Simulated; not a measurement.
# Bands of WSe₂ along high-symmetry lines, by element

Two layers of WSe₂, with a = 3.290 Å in the plane. Calculated with the PBE functional and spin–orbit coupling (a plane-wave cutoff of 600 eV and 18 × 18 × 1 k-points). The size of the dots shows how much of each state lies on each element, as shares of the weight projected on atoms.

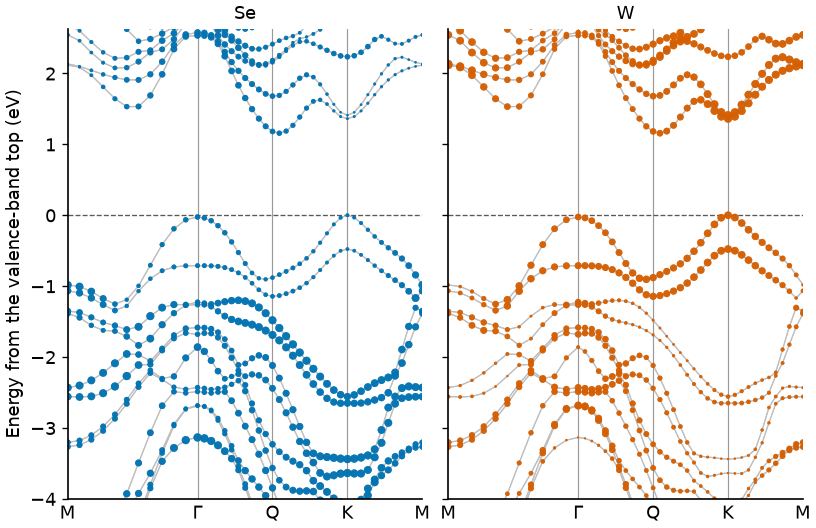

At the valence-band top, at K, 79 % of the weight lies on W and 21 % on Se. At the conduction-band bottom, between Q and K (about 9 % of the way from Q), 60 % of the weight lies on W and 40 % on Se. Along this path the valence-band top lies at K and the conduction-band bottom between Q and K (about 9 % of the way from Q). That makes an indirect gap of 1.16 eV. Vertical transitions start at 1.36 eV, at K. Gaps from PBE tend to fall short of measured ones, often by a third or more.

The run (SCF and bands, PBE+D3(BJ), spin-orbit, WSe2, 6 atoms, k-mesh 18×18×1, cutoff 600 eV) took 9.1 min on 4 threads of Intel Xeon at 2.50GHz (Skylake/Cascade Lake), shared host.
